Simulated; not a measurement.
# Formation energy and levels of the hydrogen on a lattice site H_O in SiO2 (P3_121)

Wanted: the transition levels of a hydrogen on a lattice site in SiO2 (P3_121), from a cell of 72 host atoms with 1 O taken out and 1 H put in.

Method: place-levels on r2SCAN runs: charge-transition levels and formation energies with image-charge correction and potential alignment at the atomic sites; PAW set soft_1.

## (1) Set-up

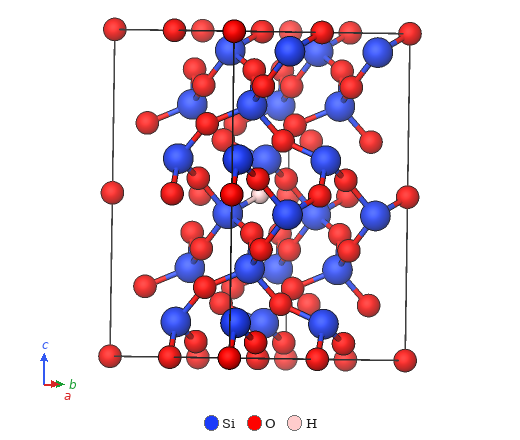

The cell as given, slightly off an axis (silicon blue, oxygen red, hydrogen pink). Bonds to atoms that aren't drawn are left out. Some periodic images of atoms are drawn too.

The cell holds 72 atoms: 24 Si, 47 O and 1 H. Its edges and angles: a = 9.842 Å, b = 9.842 Å, c = 10.833 Å, α = 90.0°, β = 90.0°, γ = 120.0°. It derives from SiO2 (space group P3_121). Nearest the centre at fractional (0.293, 0.428, 0.559): H14 at 0.00 Å, Si10 at 1.61 Å, Si30 at 1.62 Å, O16 at 2.62 Å, O34 at 2.62 Å, O9 at 2.62 Å, O35 at 2.64 Å, O4 at 2.65 Å.

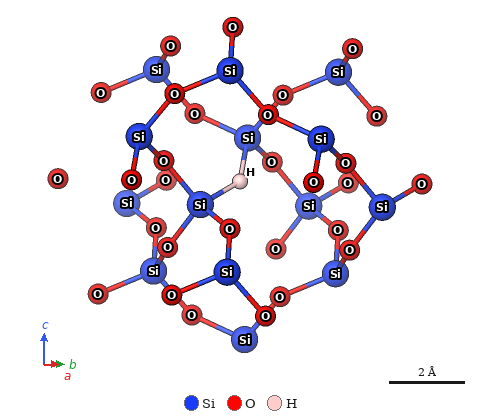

The atoms within 5 Å of the centre. Bonds to atoms that aren't drawn are left out.

Known beforehand: the electronic dielectric constant, (2.49, 2.49, 2.52), and the static one, (4.64, 4.64, 4.86), computed on the host (DFPT, PBEsol, on the r2SCAN cell), and a cell off the functional's own equilibrium shifts the ionic part.

The cell's shortest repeat is 9.8 Å.

## (2) Charge states

Levels follow from differences of total energies between charge states, each relaxed by itself.

Each atom starts 0.05 Å or so off its site in a random direction. Forces are taken at one point at (¼, ¼, ¼). The cell holds 1 electron more than the neutral one, with a uniform background that keeps it neutral on the whole.

The sampling was tested on the host first: at the k-points planned (1x1x1 shifted 0.25 0.25 0.25) its energy lies 0.000 eV an atom from the dense-mesh value, under the bound of 0.02 eV set for this test; that bounds the host's error, not the defect's.

One of the inputs; charge, spin and start change from state to state.

File qm1.relax/input.yaml:

```yaml
crystal:
  lattice:
    - [9.84220413, 0.0, 0.0]
    - [-4.92110207, 8.52359881, 0.0]
    - [0.0, 0.0, 10.83306953]
  atoms:
    - { symbol: Si, position: [0.26551436, 0.26551436, 0.0] }
    - { symbol: Si, position: [0.0, 0.23448564, 0.33333333] }
[... 1 atom line left out ...]
    - { symbol: O, position: [0.13451903, 0.2066065, 0.39229212] }
[... 4 atom lines left out ...]
    - { symbol: O, position: [0.42791253, 0.2933935, 0.44104122] }
    - { symbol: Si, position: [0.26551436, 0.26551436, 0.5] }
    - { symbol: Si, position: [0.0, 0.23448564, 0.83333333] }
[... 2 atom lines left out ...]
    - { symbol: H, position: [0.2933935, 0.42791253, 0.55895878] }
    - { symbol: O, position: [0.07208747, 0.36548097, 0.72562545] }
    - { symbol: O, position: [0.2066065, 0.13451903, 0.60770788] }
[... 9 atom lines left out ...]
    - { symbol: O, position: [0.36548097, 0.57208747, 0.27437455] }
    - { symbol: O, position: [0.42791253, 0.7933935, 0.44104122] }
    - { symbol: Si, position: [0.26551436, 0.76551436, 0.5] }
[... 1 atom line left out ...]
    - { symbol: Si, position: [0.23448564, 0.5, 0.66666667] }
[... 3 atom lines left out ...]
    - { symbol: O, position: [0.2066065, 0.63451903, 0.60770788] }
    - { symbol: O, position: [0.36548097, 0.57208747, 0.77437455] }
[... 9 atom lines left out ...]
    - { symbol: O, position: [0.92791253, 0.2933935, 0.44104122] }
[... 5 atom lines left out ...]
    - { symbol: O, position: [0.57208747, 0.36548097, 0.72562545] }
[... 4 atom lines left out ...]
    - { symbol: Si, position: [0.5, 0.73448564, 0.33333333] }
[... 1 atom line left out ...]
    - { symbol: O, position: [0.63451903, 0.7066065, 0.39229212] }
[... 6 atom lines left out ...]
    - { symbol: Si, position: [0.5, 0.73448564, 0.83333333] }
[... 4 atom lines left out ...]
    - { symbol: O, position: [0.7066065, 0.63451903, 0.60770788] }
[... 1 atom line left out ...]
    - { symbol: O, position: [0.92791253, 0.7933935, 0.94104122] }
  host:
    repeats: [2, 2, 2]
    atoms:
      - { symbol: Si, position: [0.53102872, 0.53102872, 0.0] }
      - { symbol: Si, position: [0.0, 0.46897128, 0.66666667] }
      # ... 7 more atoms of the perfect host
total_charge: -1
basis:
  ecutwfc: 500
  xc_grid: 2
hamiltonian:
  xc: r2scan
  pseudopotentials: { kind: paw, paw: { folder: soft_1 } }
kpoints:
  mp_grid: { grid: [1, 1, 1], shift: [0.25, 0.25, 0.25] }
scf:
  occupations: { method: fixed }
  max_iter: 60
output:
  forces: true
  charged_corrections:
    epsilon: [2.49, 2.49, 2.52]
    static_epsilon: [4.64, 4.64, 4.86]
    defect_position: [0.293394, 0.427913, 0.558959]
relax:
  f_tol: 0.02
  max_steps: 80
  random_displacement: { amplitude: 0.05, seed: 5507 }
checkpoint:
  write: "../qm1.relax.run"
  compress: false
  write_wavefunctions: true
  write_every: 100000
```

On the command line:

```
> dft run input.yaml --threads 8 --pin off --max-ram 22609MiB --backend cpu --events-out ev --progress --plain --runs-dir out
```

The relaxed structure is kept and the sampling changed to a 2×2×2 shifted mesh.

The run of this state that the levels use, under r2SCAN:

File qm1.point/input.yaml:

```yaml
crystal:
  checkpoint: "../qm1.relax.run"
  host: checkpoint
total_charge: -1
basis:
  ecutwfc: 500
  xc_grid: 2
hamiltonian:
  xc: r2scan
  pseudopotentials: { kind: paw, paw: { folder: soft_1 } }
kpoints:
  mp_grid: { grid: [2, 2, 2], shift: [0.5, 0.5, 0.5] }
scf:
  occupations: { method: fermi_dirac, width: 0.01 }
  max_iter: 60
output:
  forces: true
  eigenvalues: true
  charged_corrections:
    epsilon: [2.49, 2.49, 2.52]
    static_epsilon: [4.64, 4.64, 4.86]
    defect_position: [0.293394, 0.427913, 0.558959]
  eigenstates: { localisation: true }
  populations: true
  band_densities: [{ bands: [v1, v1] }, { bands: [c1, c1] }]
  write_density: true
  write_potential: true
  volumetric_format: npy
checkpoint:
  read: "../qm1.relax.run"
  write: "../qm1.point.run"
  compress: false
  write_wavefunctions: false
  write_every: 100000
```

Relaxations under r2SCAN at one point at (¼, ¼, ¼); times on 8 threads of Arm Neoverse V2, shared host:

| charge | moment (μB) | occupations | outcome | steps | largest displacement against the far atoms (Å) | time |
| --- | --- | --- | --- | --- | --- | --- |
| −1 | 0 | fixed | converged | 32 | 1.44 | 4.7 min |
| 0 | 1 | fixed | converged | 18 | 0.42 | 5.9 min |
| +1 | 0 | fixed | converged | 7 | 0.27 | 77 s |
| +2 | 1 | fixed | converged | 12 | 0.25 | 6.1 min |

Single points under r2SCAN at a 2×2×2 shifted mesh; times on 8 threads of Arm Neoverse V2, shared host:

| charge | moment (μB) | occupations | outcome | time |
| --- | --- | --- | --- | --- |
| −1 | 0 | fermi-dirac | converged | 65 s |
| 0 | 1 | fermi-dirac | converged | 2.3 min |
| +1 | 0 | fermi-dirac | converged | 64 s |
| +2 | 1 | fermi-dirac | converged | 5 min |

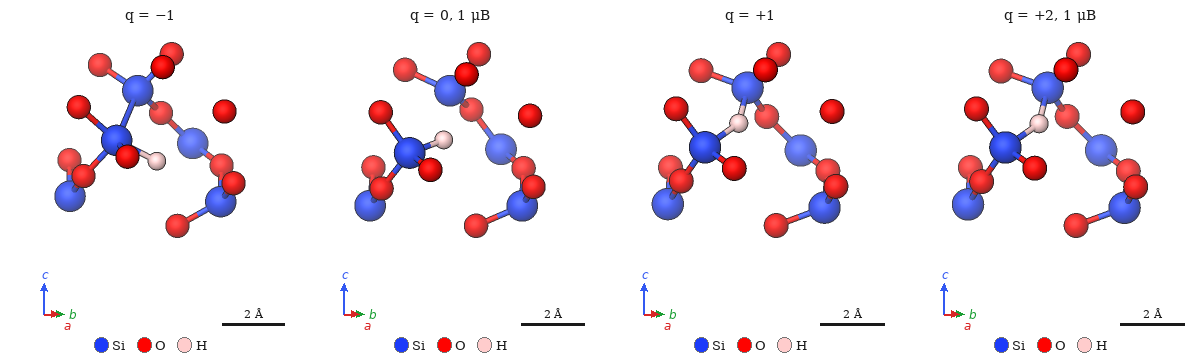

The structures near the centre after relaxation with r2SCAN, by charge. Bonds to atoms that aren't drawn are left out.

Distances (Å) from H14 to the nearest atoms after relaxation with r2SCAN:

| charge | moment (μB) | 1. | 2. | 3. | 4. | 5. | 6. |
| --- | --- | --- | --- | --- | --- | --- | --- |
| −1 | 0 | Si 1.52 | O 2.24 | O 2.42 | O 2.43 | O 2.60 | Si 2.68 |
| 0 | 1 | Si 1.47 | Si 2.24 | O 2.49 | O 2.51 | O 2.53 | O 3.05 |
| +1 | 0 | Si 1.63 | Si 1.68 | O 2.50 | O 2.53 | O 2.54 | O 2.54 |
| +2 | 1 | Si 1.63 | Si 1.68 | O 2.50 | O 2.53 | O 2.53 | O 2.54 |

## (3) place-levels, r2SCAN

A charged cell interacts with its images and the background, and its potential has another zero than the host's. place-levels removes the first by a point-charge model, screened by the static dielectric constant since the ions have relaxed around the charge, and the second by comparing potentials at atoms far from the defect.

The host is a run of the defect-free crystal in the same cutoffs, grids and k-points, so that basis and sampling errors cancel in part in the differences. The host is run in a cell of 9 atoms on a matching mesh. Its band edges are searched through the zone by a band path, so the gap is smaller than, or equal to, that on the mesh. Chemical potentials are energies per atom of O (O2 molecule) and H (H2 molecule), run with the same functional and cutoff.

File levels.point.yaml:

```yaml
host:
  run: host.point.run
states: [qm1.point.run, q0_M1.point.run, qp1.point.run, qp2_M1.point.run]
geometry_from:
  qm1.point.run: qm1.relax.run
  q0_M1.point.run: q0_M1.relax.run
  qp1.point.run: qp1.relax.run
  qp2_M1.point.run: qp2_M1.relax.run
  host.point.run: host.relax.run
chemical_potentials:
  O:
    energy: -565.989614
    dataset: <sha256 of the dataset>
  H:
    energy: -15.945394
    dataset: "<sha256 of the dataset>"
epsilon: [2.49, 2.49, 2.52]
static_epsilon: [4.64, 4.64, 4.86]
vertical:
  - { from: qm1.point.run, to: qm1.point_neutral.run }
  - { from: qp1.point.run, to: qp1.point_neutral.run }
  - { from: qp2_M1.point.run, to: qp2_M1.point_neutral.run }
```

On the command line:

```
> dft place-levels levels.point.yaml -- --threads 8 --pin off --max-ram 22609MiB
```

Numbers of over 12 decimals in the logs are rounded to 6 here.

The program printed:

```text
[... repeated set-up lines and file paths are left out, and long positions are rounded to six places ...]
(+2/+1) 0.000 eV above the valence edge (-0.757 eV without the band-filling correction), 6.602 eV under the conduction edge
(+1/0) 4.099 eV above the valence edge, 2.502 eV under the conduction edge
(0/-1) 4.515 eV above the valence edge, 2.086 eV under the conduction edge
formation energy of charge +2: +3.016 eV with the Fermi level at the valence edge
formation energy of charge +1: +3.016 eV with the Fermi level at the valence edge
formation energy of charge 0: +7.115 eV with the Fermi level at the valence edge
formation energy of charge -1: +11.630 eV with the Fermi level at the valence edge
vertical -1 to 0: no energy, since no alignment is typed
  the change from vertical[0].from (qm1.point.run) to vertical[0].to (qm1.point_neutral.run): by its potential at epsilon [2.49, 2.49, 2.52] it stands at 0.290 0.385 0.541, with an rms radius of about 1.7 Å (0.7 1.0 1.2 Å across the planes of the cell's [...]
vertical +1 to 0: no energy, since no alignment is typed
  the change from vertical[1].from (qp1.point.run) to vertical[1].to (qp1.point_neutral.run): by its potential at epsilon [2.49, 2.49, 2.52] it stands at 0.271 0.392 0.581, with an rms radius of about 1.7 Å (0.5 1.2 1.2 Å across the planes of the cell's [...]
vertical +2 to 0: no energy, since no alignment is typed
  the change from vertical[2].from (qp2_M1.point.run) to vertical[2].to (qp2_M1.point_neutral.run): by its potential at epsilon [2.49, 2.49, 2.52] it stands at 0.266 0.410 0.577, with an rms radius of about 3.8 Å (2.0 2.0 2.6 Å across the planes of the cell's [...]
  edges by r2scan, gap 6.602 eV; the host is sampled to repeats of 19.68 Å
  the defect's cells are sampled to repeats of 19.68 Å, like sampling
  charge +2: -42172.6066 eV with its correction of +1.041 eV, at epsilon [4.64, 4.64, 4.86], aligned at sites: -0.3752 eV, mean over 36 atomic sites at or beyond 4.92 Å from the defect at [0.2934, 0.4279, 0.5590], with -0.007671 for the charge's moments and [...]
  states[3] (qp2_M1.point.run): levels filled in part (TS 0.011 eV): its energy is of no whole electron's
  charge +1: -42171.3531 eV with its correction of +0.339 eV, at epsilon [4.64, 4.64, 4.86], aligned at sites: -0.1094 eV, mean over 36 atomic sites at or beyond 4.92 Å from the defect at [0.2934, 0.4279, 0.5590], with +0.000137 for the charge's moments and [...]
  charge 0: +0.000 eV for its dipole among its images, +0.000 omitted
  charge -1: -42158.7181 eV with its correction of +0.445 eV, at epsilon [4.64, 4.64, 4.86], aligned at sites: +0.0034 eV, mean over 36 atomic sites at or beyond 4.92 Å from the defect at [0.2934, 0.4279, 0.5590], with +0.004385 for the charge's moments and [...]
  of states[3] (qp2_M1.point.run): it parts from the run at its places by a charge that spreads by about 2 Å along one vector (1.5 Å or more is wide), by its potential at epsilon [2.49, 2.49, 2.52], taken for that of held ions (one typed too small widens it), [...]
  of states[2] (qp1.point.run): its displacements don't fall off away from the defect: farther atoms stand 0.029 Å off the host's places. [...]
  of states[1] (q0_M1.point.run): its displacements don't fall off away from the defect: farther atoms stand 0.038 Å off the host's places. [...]
  of states[0] (qm1.point.run): its displacements don't fall off away from the defect: farther atoms stand 0.082 Å off the host's places. [...]
  of vertical[0].from (qm1.point.run): its displacements don't fall off away from the defect: farther atoms stand 0.082 Å off the host's places. [...]
  of vertical[0].to (qm1.point_neutral.run): its displacements don't fall off away from the defect: farther atoms stand 0.082 Å off the host's places. [...]
  of vertical[1].from (qp1.point.run): its displacements don't fall off away from the defect: farther atoms stand 0.029 Å off the host's places. [...]
  of vertical[1].to (qp1.point_neutral.run): its displacements don't fall off away from the defect: farther atoms stand 0.029 Å off the host's places. [...]
  vertical[2].from (qp2_M1.point.run): levels filled in part (TS 0.011 eV): its energy is of no whole electron's
  of vertical[2].from (qp2_M1.point.run): its displacements don't fall off away from the defect: farther atoms stand 0.024 Å off the host's places. [...]
  of vertical[2].to (qp2_M1.point_neutral.run): its displacements don't fall off away from the defect: farther atoms stand 0.024 Å off the host's places. [...]
```

Wall time 1.1 s (8 threads of Arm Neoverse V2, shared host).

Under r2SCAN the gap is 6.60 eV, (+2/+1) 0.00 (with band filling), (+1/0) 4.10, (0/−1) 4.52 eV.

Levels between the charges placed, in eV above the valence top:

|  | gap (eV) | (+2/+1) | (+1/0) | (0/−1) |
| --- | --- | --- | --- | --- |
| r2SCAN | 6.60 | 0.00 | 4.10 | 4.52 |

Corrections by state:

| charge | moment (μB) | image terms and alignment (eV) | band filling (eV) | ε used | over the lowest of its charge, as the program ranks them, band filling apart (eV) |
| --- | --- | --- | --- | --- | --- |
| +2 | 1.0 | 1.041 | -0.757 | principal values (4.64, 4.64, 4.86) | 0.000 |
| +1 | 0.0 | 0.339 | - | principal values (4.64, 4.64, 4.86) | 0.000 |
| 0 | 1.0 | 0.000 | - | - | 0.000 |
| −1 | 0.0 | 0.445 | - | principal values (4.64, 4.64, 4.86) | 0.000 |

The charged structures listed were also run neutral, and place-levels reads from each pair, by the potential or the spins, how wide the charge is by which they differ; that can be the carrier of either run.

| charge | rms radius (Å) | spread where it is widest against the cell (Å) | wide from (Å) | reading |
| --- | --- | --- | --- | --- |
| +2 | 3.8 | 2.04 | 1.48 | wide |
| +1 | 1.7 | 1.21 | 1.48 | narrow |
| −1 | 1.7 | 1.03 | 1.48 | narrow |

The neutral runs of these pairs need not share the spin of the lowest neutral state, and very wide values only mean spread over the cell.

From the program's caveats on the states, each cut to its opening words:

- charge +2 (1 μB): it parts from the run at its places by a charge that spreads by about 2 Å along one vector (1.5 Å or more is wide), by its potential at epsilon [2.49, 2.49, [...]
- charge +2 (1 μB): a band-filling correction moves a carrier to the host's band edge, which changes its energy by -0.757 eV
- charge +2 (1 μB): its alignment with the host at atomic sites is doubtful: the mean over the far sites moves by +0.1269 eV from their farther parts to their nearer, more than [...]
- charge +2 (1 μB): its displacements don't fall off away from the defect: farther atoms stand 0.024 Å off the host's places
- charge +2 (1 μB), 0 (1 μB): flagged: stability check not made
- charge +1: its displacements don't fall off away from the defect: farther atoms stand 0.029 Å off the host's places
- charge 0 (1 μB): its displacements don't fall off away from the defect: farther atoms stand 0.038 Å off the host's places
- charge −1: its displacements don't fall off away from the defect: farther atoms stand 0.082 Å off the host's places

Chemical potentials of the elements' reference phases, run alike. Formation energy by charge state (elemental references; gap 6.60 eV):

| charge | at valence top (eV) | at conduction bottom (eV) | correction included (eV) |
| --- | --- | --- | --- |
| +2 | 3.02 | 16.22 | 0.28 |
| +1 | 3.02 | 9.62 | 0.34 |
| 0 | 7.11 | 7.11 | 0.00 |
| −1 | 11.63 | 5.03 | 0.44 |

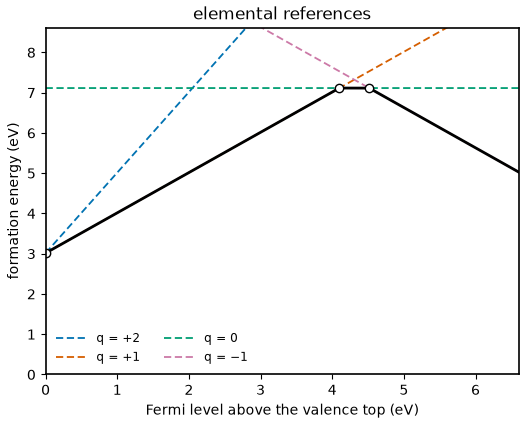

Formation energy against Fermi level; the thick line follows the lowest charge state and circles mark the transition levels.

(Part 1 of 2 ends here.)

[Logs are printed without paths, hosts, clocks, repeated set-up lines and the standing remarks that a program may print on its own settings, such as how far it seeks lower states.]

[Hosts, paths, dates, database ids (printed as entryN), source tags and the programs' standing remarks are cut or masked in the printed files.]

[Where a table of states has a column of steps, it counts the stored structures, which are thinned; the runs took as many ionic steps or more.]

[A defect's name tells the site on which it was built; relaxed atoms can leave that site.]

[For some hosts the program warned that the k-mesh of the response run may be too coarse for force constants and the static dielectric constant; such warnings are not shown here.]
